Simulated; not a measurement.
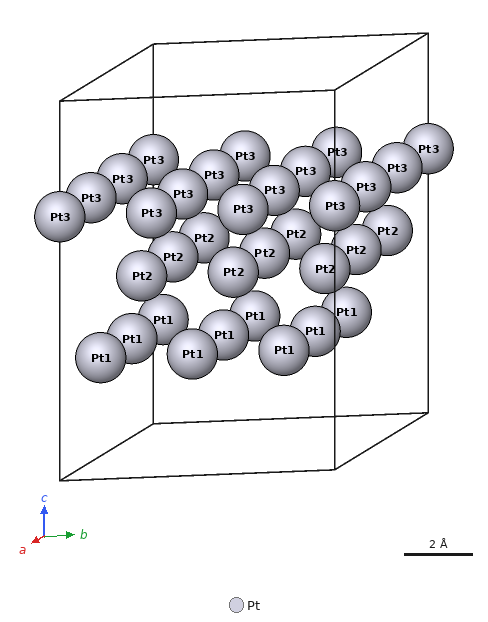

**Figure 1.** The input geometry (spheres-only view of the 3 × 3 repeat of the cell, with the vacuum cut short, seen slightly off an axis; atoms are numbered from 1 in the order of the input). An atom can appear more than once, as a periodic image.

## Run report: Pt, geometry relaxation (part 1 of 2)

System: Pt (slab, 3 atoms in the cell).
Method: DFT LDA, scalar-relativistic, plane waves, PAW, PAW set soft_1, no spin polarisation.

The structure derives from an entry of the Crystallography Open Database. The input holds or restrains some coordinates. Forces given for the steps count only the free coordinates. Figures and captions count atoms from 1; the log counts them from 0 in places.

### Output
```
Warning: [file] the record states the generating functional pbe (its physics header spells it `PBE`), which answers neither for hamiltonian.xc's functional nor for the lda family's — results may be inconsistent (PPs are generated against a specific XC)
Engine: dft, x86_64-unknown-linux-gnu
Pseudopotentials: kind: paw
Pseudopotential: Pt, paw, valence charge 18, recommended cutoff 420 eV (normal), [file]
Functional definition: SPW92
  exchange = slater_x
  correlation = pw_c
Crystal: 3 atoms, lattice volume = 121.412 Å³
Basis set: ecut = 420 eV, 2383 PW (Γ)
Bands: 33, of which v1, the nominal top of the filled ones, is band 27 counted from 1 (26 counted from 0)
Symmetry: 6 space group operations
k-points: 19 of 144 (time reversal used)
Non-local potential: Pt, projectors of the file, l = 0: 3, l = 1: 2, l = 2: 2, l = 3: 1
PAW form: soft (Blöchl's): semilocal exchange-correlation on the pseudo side does not see the compensation charge
PAW frozen core: Pt, regenerated for the run's functional, and the local potential with it (the file was generated under x = pbe(κ = 0.804, μ = 0.2195149727645171), c = pbe(β = 0.06672455060314922))
PAW one-centre angular grid: Pt, 590 points (default); XC on 64 Gauss nodes
Initial density: superposition of atomic densities (neutral atoms: chi_scale 0, normalization atom)
Initial wavefunctions: pseudopotential atomic-orbital guess
Functional: x = slater, c = lda
SCF iter   1: F=—  HF=-36738.531627 eV  |F-HF|=—  |Δ(HF+E_count)|=         —  Δρ=6.13e-2  dr2=4.88e0  ethr=3.10e-3  p=-0.000 e·Å  D=-9.60e-15 V/Å  ΔV_dip=0.00 eV  dr2_dipole=3.16e-8  V_vac-E_F(+/−)=5.02/5.02 eV  ⟨swp⟩=8.2  Hψ=2948  notcnv=0
efield: sawtooth ramp at fractional position 0.9800 (placed from the atoms, in the widest stretch of the axis that holds none; the zero of the levels goes with the place), width 0.0400; the density the first Hamiltonian is built on has a dipole p = -0.000 e·Å; the dipole correction subtracts the counter field D = -9.60e-15 V/Å, which shifts the + side's vacuum level by +0.00 eV against the − side's; the planar-averaged density in the ramp window peaks in size at 1.3e-5 e/Å³
preconditioner: auto → LDOS  [metal: Δε(μ)=0.047 eV  Ē_g=7.571 eV  σ=0.100 eV  W_gap=0.26  n_scr=14 (ndim 8)  ℏωp=18.5 eV  f_vac=0.565  D(μ)=3.34/eV (n_scr^D=12)  β→1.0]
SCF iter   2: F=—  HF=-36738.684437 eV  |F-HF|=—  |Δ(HF+E_count)|=   1.53e-1  Δρ=6.28e-2  dr2=4.71e0  ethr=3.10e-3  p=0.002 e·Å  D=3.49e-3 V/Å  ΔV_dip=-0.06 eV  dr2_dipole=6.13e-4  V_vac-E_F(+/−)=7.55/7.62 eV  ⟨swp⟩=3.0  Hψ=1746  notcnv=0  defer=15
SCF iter   3: F=—  HF=-36737.170559 eV  |F-HF|=—  |Δ(HF+E_count)|=    1.51e0  Δρ=5.98e-3  dr2=1.13e-1  ethr=3.10e-3  p=-0.000 e·Å  D=-2.68e-4 V/Å  ΔV_dip=0.00 eV  dr2_dipole=8.92e-6  V_vac-E_F(+/−)=6.30/6.30 eV  ⟨swp⟩=3.1  Hψ=1567  notcnv=0  defer=14
SCF iter   4: F=—  HF=-36737.161082 eV  |F-HF|=—  |Δ(HF+E_count)|=   9.48e-3  Δρ=3.22e-3  dr2=4.21e-2  ethr=2.09e-4  p=0.000 e·Å  D=3.59e-4 V/Å  ΔV_dip=-0.01 eV  dr2_dipole=2.06e-7  V_vac-E_F(+/−)=6.24/6.25 eV  ⟨swp⟩=1.9  Hψ=875  notcnv=0  defer=14
SCF iter   5: F=—  HF=-36737.159927 eV  |F-HF|=—  |Δ(HF+E_count)|=   1.15e-3  Δρ=1.90e-3  dr2=1.27e-2  ethr=7.80e-5  p=-0.001 e·Å  D=-1.58e-3 V/Å  ΔV_dip=0.03 eV  dr2_dipole=1.26e-4  V_vac-E_F(+/−)=6.17/6.14 eV  ⟨swp⟩=2.3  Hψ=912  notcnv=0  defer=14
SCF iter   6: F=—  HF=-36737.158222 eV  |F-HF|=—  |Δ(HF+E_count)|=   1.71e-3  Δρ=7.73e-4  dr2=1.98e-3  ethr=2.36e-5  p=0.000 e·Å  D=2.59e-4 V/Å  ΔV_dip=-0.00 eV  dr2_dipole=2.49e-6  V_vac-E_F(+/−)=6.13/6.13 eV  ⟨swp⟩=2.0  Hψ=960  notcnv=0  defer=14
SCF iter   7: F=—  HF=-36737.157943 eV  |F-HF|=—  |Δ(HF+E_count)|=   2.79e-4  Δρ=1.33e-4  dr2=4.04e-5  ethr=3.66e-6  p=-0.000 e·Å  D=-7.17e-5 V/Å  ΔV_dip=0.00 eV  dr2_dipole=6.86e-7  V_vac-E_F(+/−)=6.15/6.15 eV  ⟨swp⟩=3.2  Hψ=1064  notcnv=0  defer=14
SCF iter   8: F=-36737.157951 eV  HF=-36737.157952 eV  |F-HF|=6.18e-7  |Δ(HF+E_count)|=   8.61e-6  Δρ=3.93e-5  dr2=2.78e-6  ethr=4.17e-8  p=-0.000 e·Å  D=-3.28e-5 V/Å  ΔV_dip=0.00 eV  dr2_dipole=8.29e-8  V_vac-E_F(+/−)=6.16/6.16 eV  ⟨swp⟩=11.8  Hψ=3166  notcnv=0
SCF 1 converged in 8 iterations: F = -36737.157951 eV  dr2 = 2.78e-6
  greatest PAW one-centre occupation: 1.000 electrons in one spin orbital (limit 2), on the Pt atom at site 1 (counted from 0), in its partial waves of l = 0
relax step   1: F+E_penalty+E_count = -36737.15795101 eV  Δ(F+E_penalty+E_count) = +0.000e0 eV  max|allowed force component| = 8.254e-2 eV/Å  Δτ_max = 0.0000 Å  (8 SCF iters, dr2 threshold 2.25e-5 eV, accepted)
Initial density: handed on by an earlier stage of this run
Initial wavefunctions: those handed on with the density
iter 1 solved again at ethr=1.58e-5 eV; its pass at ethr=3.10e-3 eV (dr2=8.51e-3 eV) is discarded
SCF iter   1: F=—  HF=-36737.160448 eV  |F-HF|=—  |Δ(HF+E_count)|=         —  Δρ=3.16e-3  dr2=8.44e-3  ethr=1.58e-5  p=-0.000 e·Å  D=-3.26e-5 V/Å  ΔV_dip=0.00 eV  dr2_dipole=1.09e-4  V_vac-E_F(+/−)=6.18/6.18 eV  ⟨swp⟩=2.5  Hψ=2189  notcnv=0  defer=16
efield: sawtooth ramp at fractional position 0.9800 (handed on by an earlier solve), width 0.0400; the density the first Hamiltonian is built on has a dipole p = -0.000 e·Å; the dipole correction subtracts the counter field D = -3.26e-5 V/Å, which shifts the + side's vacuum level by +0.00 eV against the − side's; the planar-averaged density in the ramp window peaks in size at 1.2e-5 e/Å³
preconditioner: auto → LDOS  [metal: Δε(μ)=0.019 eV  Ē_g=7.745 eV  σ=0.100 eV  W_gap=0.10  n_scr=14 (ndim 8)  ℏωp=18.5 eV  f_vac=0.562  D(μ)=7.63/eV (n_scr^D=96)  β→1.0]
SCF iter   2: F=—  HF=-36737.159893 eV  |F-HF|=—  |Δ(HF+E_count)|=   5.55e-4  Δρ=1.63e-3  dr2=8.68e-3  ethr=1.56e-5  p=0.002 e·Å  D=2.26e-3 V/Å  ΔV_dip=-0.04 eV  dr2_dipole=1.53e-3  V_vac-E_F(+/−)=6.14/6.18 eV  ⟨swp⟩=2.1  Hψ=1064  notcnv=0  defer=16
SCF iter   3: F=—  HF=-36737.158253 eV  |F-HF|=—  |Δ(HF+E_count)|=   1.64e-3  Δρ=4.96e-4  dr2=1.06e-3  ethr=1.56e-5  p=0.000 e·Å  D=3.50e-4 V/Å  ΔV_dip=-0.01 eV  dr2_dipole=2.24e-4  V_vac-E_F(+/−)=6.18/6.18 eV  ⟨swp⟩=2.0  Hψ=931  notcnv=0  defer=16
SCF iter   4: F=—  HF=-36737.158229 eV  |F-HF|=—  |Δ(HF+E_count)|=   2.45e-5  Δρ=2.59e-4  dr2=5.27e-4  ethr=1.96e-6  p=0.000 e·Å  D=2.40e-4 V/Å  ΔV_dip=-0.00 eV  dr2_dipole=5.79e-5  V_vac-E_F(+/−)=6.17/6.18 eV  ⟨swp⟩=2.0  Hψ=878  notcnv=0  defer=16
SCF iter   5: F=—  HF=-36737.158201 eV  |F-HF|=—  |Δ(HF+E_count)|=   2.77e-5  Δρ=1.65e-4  dr2=8.08e-5  ethr=9.76e-7  p=0.000 e·Å  D=2.93e-5 V/Å  ΔV_dip=-0.00 eV  dr2_dipole=6.90e-6  V_vac-E_F(+/−)=6.18/6.18 eV  ⟨swp⟩=2.2  Hψ=864  notcnv=0  defer=16
SCF iter   6: F=—  HF=-36737.158198 eV  |F-HF|=—  |Δ(HF+E_count)|=   2.84e-6  Δρ=7.02e-5  dr2=1.77e-5  ethr=1.50e-7  p=-0.000 e·Å  D=-3.05e-5 V/Å  ΔV_dip=0.00 eV  dr2_dipole=4.81e-10  V_vac-E_F(+/−)=6.18/6.18 eV  ⟨swp⟩=2.0  Hψ=827  notcnv=0  defer=16
SCF iter   7: F=—  HF=-36737.158197 eV  |F-HF|=—  |Δ(HF+E_count)|=   6.85e-7  Δρ=3.37e-5  dr2=5.62e-6  ethr=3.27e-8  p=-0.000 e·Å  D=-4.95e-5 V/Å  ΔV_dip=0.00 eV  dr2_dipole=4.64e-7  V_vac-E_F(+/−)=6.18/6.18 eV  ⟨swp⟩=1.9  Hψ=837  notcnv=0  defer=16
SCF iter   8: F=—  HF=-36737.158197 eV  |F-HF|=—  |Δ(HF+E_count)|=   4.58e-8  Δρ=1.69e-5  dr2=1.62e-6  ethr=1.04e-8  p=-0.000 e·Å  D=-2.05e-5 V/Å  ΔV_dip=0.00 eV  dr2_dipole=3.23e-7  V_vac-E_F(+/−)=6.18/6.18 eV  ⟨swp⟩=1.3  Hψ=652  notcnv=0  defer=16
SCF iter   9: F=—  HF=-36737.158197 eV  |F-HF|=—  |Δ(HF+E_count)|=   1.13e-8  Δρ=6.84e-6  dr2=2.75e-7  ethr=3.01e-9  p=-0.000 e·Å  D=-5.85e-6 V/Å  ΔV_dip=0.00 eV  dr2_dipole=5.25e-8  V_vac-E_F(+/−)=6.18/6.18 eV  ⟨swp⟩=1.6  Hψ=756  notcnv=0  defer=16
SCF iter  10: F=-36737.158197 eV  HF=-36737.158197 eV  |F-HF|=2.65e-8  |Δ(HF+E_count)|=   1.01e-9  Δρ=2.34e-6  dr2=2.67e-8  ethr=1.85e-10  p=-0.000 e·Å  D=-1.06e-6 V/Å  ΔV_dip=0.00 eV  dr2_dipole=5.32e-9  V_vac-E_F(+/−)=6.18/6.18 eV  ⟨swp⟩=10.9  Hψ=2835  notcnv=0
SCF 2 converged in 10 iterations: F = -36737.158197 eV  dr2 = 2.67e-8
relax step   2: F+E_penalty+E_count = -36737.15819722 eV  Δ(F+E_penalty+E_count) = -2.462e-4 eV  max|allowed force component| = 7.042e-2 eV/Å  Δτ_max = 0.0447 Å  (10 SCF iters, accepted)
SCF iter   1: F=—  HF=-36737.159517 eV  |F-HF|=—  |Δ(HF+E_count)|=         —  Δρ=1.51e-3  dr2=2.28e-3  ethr=3.50e-5  p=-0.000 e·Å  D=-1.12e-6 V/Å  ΔV_dip=0.00 eV  dr2_dipole=1.09e-4  V_vac-E_F(+/−)=6.17/6.17 eV  ⟨swp⟩=3.0  Hψ=1460  notcnv=0  defer=16
efield: sawtooth ramp at fractional position 0.9800 (handed on by an earlier solve), width 0.0400; the density the first Hamiltonian is built on has a dipole p = -0.000 e·Å; the dipole correction subtracts the counter field D = -1.12e-6 V/Å, which shifts the + side's vacuum level by +0.00 eV against the − side's; the planar-averaged density in the ramp window peaks in size at 1.4e-5 e/Å³
preconditioner: auto → LDOS  [metal: Δε(μ)=0.011 eV  Ē_g=7.718 eV  σ=0.100 eV  W_gap=0.06  n_scr=14 (ndim 8)  ℏωp=18.5 eV  f_vac=0.562  D(μ)=7.90/eV (n_scr^D=98)  β→1.0]
SCF iter   2: F=—  HF=-36737.159299 eV  |F-HF|=—  |Δ(HF+E_count)|=   2.18e-4  Δρ=7.81e-4  dr2=2.02e-3  ethr=4.22e-6  p=-0.001 e·Å  D=-9.43e-4 V/Å  ΔV_dip=0.02 eV  dr2_dipole=3.77e-4  V_vac-E_F(+/−)=6.19/6.17 eV  ⟨swp⟩=3.0  Hψ=1403  notcnv=0  defer=16
SCF iter   3: F=—  HF=-36737.158935 eV  |F-HF|=—  |Δ(HF+E_count)|=   3.64e-4  Δρ=2.60e-4  dr2=3.03e-4  ethr=3.73e-6  p=-0.000 e·Å  D=-8.53e-5 V/Å  ΔV_dip=0.00 eV  dr2_dipole=6.66e-5  V_vac-E_F(+/−)=6.17/6.17 eV  ⟨swp⟩=2.0  Hψ=895  notcnv=0  defer=16
SCF iter   4: F=—  HF=-36737.158933 eV  |F-HF|=—  |Δ(HF+E_count)|=   1.86e-6  Δρ=1.34e-4  dr2=1.35e-4  ethr=5.62e-7  p=-0.000 e·Å  D=-1.02e-4 V/Å  ΔV_dip=0.00 eV  dr2_dipole=1.73e-5  V_vac-E_F(+/−)=6.17/6.17 eV  ⟨swp⟩=2.1  Hψ=863  notcnv=0  defer=16
SCF iter   5: F=—  HF=-36737.158926 eV  |F-HF|=—  |Δ(HF+E_count)|=   7.03e-6  Δρ=8.19e-5  dr2=2.21e-5  ethr=2.49e-7  p=-0.000 e·Å  D=-3.01e-5 V/Å  ΔV_dip=0.00 eV  dr2_dipole=2.64e-6  V_vac-E_F(+/−)=6.17/6.17 eV  ⟨swp⟩=1.9  Hψ=842  notcnv=0  defer=16
SCF iter   6: F=—  HF=-36737.158920 eV  |F-HF|=—  |Δ(HF+E_count)|=   5.47e-6  Δρ=3.26e-5  dr2=3.72e-6  ethr=4.09e-8  p=0.000 e·Å  D=2.99e-6 V/Å  ΔV_dip=-0.00 eV  dr2_dipole=5.94e-11  V_vac-E_F(+/−)=6.17/6.17 eV  ⟨swp⟩=1.9  Hψ=816  notcnv=0  defer=16
SCF iter   7: F=—  HF=-36737.158920 eV  |F-HF|=—  |Δ(HF+E_count)|=   1.31e-7  Δρ=1.69e-5  dr2=1.38e-6  ethr=6.88e-9  p=0.000 e·Å  D=1.46e-5 V/Å  ΔV_dip=-0.00 eV  dr2_dipole=1.15e-7  V_vac-E_F(+/−)=6.17/6.17 eV  ⟨swp⟩=2.0  Hψ=807  notcnv=0  defer=16
SCF iter   8: F=—  HF=-36737.158920 eV  |F-HF|=—  |Δ(HF+E_count)|=   2.00e-8  Δρ=9.26e-6  dr2=5.08e-7  ethr=2.55e-9  p=0.000 e·Å  D=4.53e-6 V/Å  ΔV_dip=-0.00 eV  dr2_dipole=7.01e-8  V_vac-E_F(+/−)=6.17/6.17 eV  ⟨swp⟩=1.2  Hψ=628  notcnv=0  defer=16
SCF iter   9: F=-36737.158920 eV  HF=-36737.158920 eV  |F-HF|=7.17e-8  |Δ(HF+E_count)|=   4.23e-9  Δρ=3.57e-6  dr2=6.91e-8  ethr=1.85e-10  p=0.000 e·Å  D=1.09e-6 V/Å  ΔV_dip=-0.00 eV  dr2_dipole=7.78e-9  V_vac-E_F(+/−)=6.17/6.17 eV  ⟨swp⟩=8.9  Hψ=2911  notcnv=0
SCF 3 converged in 9 iterations: F = -36737.158920 eV  dr2 = 6.91e-8
relax step   3: F+E_penalty+E_count = -36737.15892012 eV  Δ(F+E_penalty+E_count) = -7.229e-4 eV  max|allowed force component| = 1.466e-3 eV/Å  Δτ_max = 0.0212 Å  (9 SCF iters, accepted)
```

Run time: the LDA relaxation behind this (3 atoms in its input) took 15 s on one thread of Intel Xeon Platinum 8488C (Sapphire Rapids), with a peak memory of 0.41 GiB. Launch command: `dft run input.yaml --threads 1 --pin off --max-ram 3072MiB --backend cpu --events-out ev --progress --plain --runs-dir out`. The host was shared, so the time is rough. The program was a development build.
